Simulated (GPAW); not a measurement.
## Energy mapping worked by hand: BaFeO3

Can a spin model with two couplings foretell the energy of a further order of BaFeO3?

Method: PBE with U = 4.5 eV on Fe d; plane waves with GPAW's PAW setups, scalar-relativistic, in GPAW 26.7.0.

## (1) The starting structure

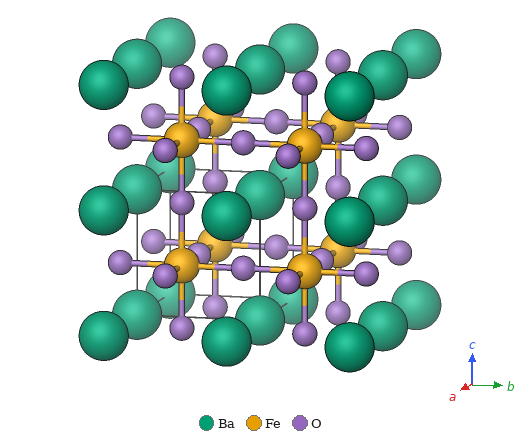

Start, viewed slightly off an axis; barium teal, iron orange, oxygen purple. 2×2×2 cells are drawn. Some periodic images of atoms are drawn too.

The cell comes from a database of computed structures and need not be the stable phase.

## (2) The parallel order

All energies count from this run. A Hubbard U of customary size acts on the open shell; it was not fitted to this crystal.

File order1.py:

```python
import json
import numpy as np
from ase import Atoms
from ase.parallel import paropen, parprint
from gpaw import GPAW

atoms = Atoms(['Ba', 'Fe', 'O', 'O', 'O'],
    cell=[[3.95156667, 0.0, 0.0],
         [0.0, 3.95156667, 0.0],
         [0.0, 0.0, 3.95156667]],
    scaled_positions=[[0.0, 0.0, 0.0],
         [0.5, 0.5, 0.5],
         [0.0, 0.5, 0.5],
         [0.5, 0.0, 0.5],
         [0.5, 0.5, 0.0]],
    pbc=True,
    magmoms=[0.0, 4.0, 0.0, 0.0, 0.0])
atoms.calc = GPAW(mode={'name': 'pw', 'ecut': 700},
    xc='PBE',
    kpts={'size': (6, 6, 6), 'gamma': True},
    occupations={'name': 'fermi-dirac', 'width': 0.05},
    convergence={'density': 1e-05, 'energy': 1e-05},
    maxiter=200,
    setups={'Fe': ':d,4.5'},
    symmetry={'tolerance': 1e-4},
    txt='order1.txt')
e = atoms.get_potential_energy(force_consistent=True)
res = {'free_energy': e, 'energy_sigma0': atoms.get_potential_energy(), 'fermi_energy': atoms.calc.get_fermi_level()}
res['moments'] = atoms.get_magnetic_moments().tolist()
res['total'] = atoms.get_magnetic_moment()
parprint('site moments (muB):', np.round(res['moments'], 3))
parprint(f"total moment: {res['total']:.3f} muB")
parprint(f'free energy: {e:.6f} eV')
atoms.calc.write('order1.gpw')
with paropen('results.json', 'w') as f:
    json.dump(res, f)
```

Launch:

```
> OMP_NUM_THREADS=1 mpirun -n 4 gpaw python order1.py > order1.log
```

Numbers of over 12 decimals in the logs are rounded to 6 here.

The log of the run:

```text
site moments (muB): [3.000e-03 3.922e+00 2.800e-02 2.800e-02 2.800e-02]
total moment: 4.117 muB
free energy: -33.973465 eV

--- order1.txt ---
Input parameters:
  mode=PW(ecut=700),
  convergence={'density': 1e-05, 'energy': 1e-05},
  kpts=MonkhorstPack(size=(6, 6, 6), gamma=True),
  maxiter=200,
  occupations=Occupations(name='fermi-dirac', width=0.05),
  setups={'Fe': ':d,4.5'},
  symmetry=Symmetry(tolerance=0.0001),
[...]
|         13 |         4.365 |     1.000 |         7.525 |     0.970 |
|         14 |         4.365 |     1.000 |         7.525 |     0.970 |
[...]
|         22 |        12.987 |     0.000 |        13.028 |     0.000 |
|         23 |        14.628 |     0.000 |        15.132 |     0.000 |
|         24 |        15.948 |     0.000 |        16.325 |     0.000 |
|         25 |        18.474 |     0.000 |        16.325 |     0.000 |

No gap
No difference between direct/indirect transitions

[key lines of the parts left out:]
Free energy:     -33.973465
Converged in 13 steps
dipole moment: (-35.007160, -35.007160, -35.007160)  # |e|*Ang
Fermi level: 7.698
```

It took 20 s on 4 MPI ranks of Intel Xeon Platinum 8259CL at 2.50GHz (Skylake/Cascade Lake), shared host; peak memory 0.84 GiB.

Spin moment in the augmentation sphere by atom:

```tsv
atom	spin moment in the augmentation sphere (μB)
Ba1	0.00
Fe2	3.92
O3	0.03
O4	0.03
O5	0.03
```

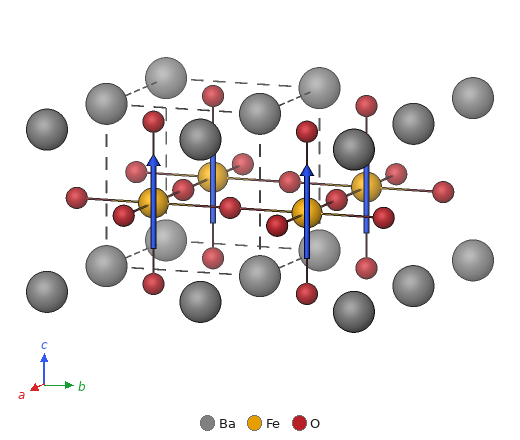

Spin moment in the augmentation sphere as arrows, the longest 3.92 μB. Up and down stand for the sign. Arrows give size and sign along the axis of quantisation, drawn up and down the page. 2×2×1 cells are drawn. Some periodic images of atoms are drawn too.

This step gave:

```yaml
magnetization: 4.117 μB
final_state: ferromagnetic
```

After 13 cycles the largest moment stands at 3.92 μB.

## (3) The orders used for the fit

The other orders were run with the same settings, on meshes that hold the same points. Free energies (smearing 0.05 eV, its entropy term included) are divided by the number of Fe atoms; q is in fractions of the reciprocal vectors of the first run's cell.

```tsv
order	atoms	mesh	free energy (eV)	eV per Fe	largest moment (μB)
F +	5	6×6×6	-33.9735	-33.9735	3.92
AF q=(1/2,1/2,1/2) +-	10	3×6×6	-67.4910	-33.7455	3.92
AF q=(0,1/2,1/2) +-	10	6×3×6	-67.6681	-33.8341	3.90
```

## (4) Counting neighbours

With E = −Σ J e_i·e_j over ordered pairs of unit vectors, turning a neighbour from parallel to opposed costs 2J a Fe atom. So an order lies 2 Σ n J over the parallel one, n being the opposed neighbours in each shell.

```tsv
shell	distance (Å)	neighbours	opposed in AF q=(1/2,1/2,1/2) +-	opposed in AF q=(0,1/2,1/2) +-	opposed in AF q=(0,0,1/2) +-
J1	3.95	6	6	4	2
J2	5.59	12	0	8	8
J3	6.84	8	8	0	8
```

Only J1 and J2 are kept.

## (5) Solving

```
2 × 6 × J1 = +227.97 meV    (AF q=(1/2,1/2,1/2) +-)
2 × 4 × J1 + 2 × 8 × J2 = +139.39 meV    (AF q=(0,1/2,1/2) +-)
J1 = +19.00 meV
J2 = -0.79 meV
```

## (6) The test

The couplings now give the orders that were left out:

```
2 × 2 × (+19.00) + 2 × 8 × (-0.79) = +63.36 meV    (AF q=(0,0,1/2) +-)
```

The runs themselves:

```tsv
order	atoms	mesh	free energy (eV)	eV per Fe	largest moment (μB)	over the parallel order (meV)	foretold (meV)
AF q=(0,0,1/2) +-	10	6×6×3	-67.7876	-33.8938	3.90	+79.66	+63.36
```

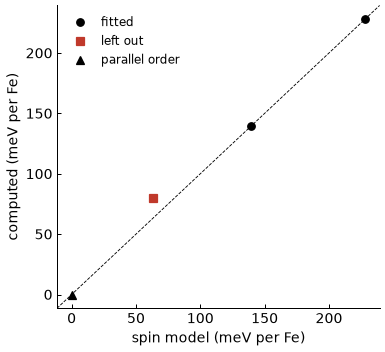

Computed energies of the orders against the model; the dashed line marks agreement.

## (7) Outcome

```
J1 (Fe–Fe at 3.95 Å)                : 19 meV
J2 (Fe–Fe at 5.59 Å)                : -0.79 meV
largest miss on the orders left out : 16 meV
```

What this shows: The model misses the order left out by 16 meV, 7.2 % of the span of the orders, so it holds only roughly. The first dropped shell that the test feels is J3 at 6.84 Å. The site moments spread by 0.55 % over the orders. In a metal couplings reach far, and the mesh was not tested. The couplings are effective ones: further shells with opposed neighbours are folded into them or show in the miss. No mean-field temperature is given: it needs a model that holds, an unfrustrated order and couplings in all three dimensions. The net moment is no whole number, as in a metal, where a U can create or inflate moments that the crystal lacks.

[Logs and program files are shortened in this print: banners, set-up blocks, solver, clock and traceback lines can be left out without a mark of their own.]

[Logs are printed without paths, hosts, clocks, repeated set-up lines and the standing remarks that a program may print on its own settings, such as how far it seeks lower states.]

[Hosts, paths, dates, database ids (printed as entryN), source tags and the programs' standing remarks are cut or masked in the printed files.]

[Where a cell is said to come from a database of computed structures, the database is the Materials Project.]
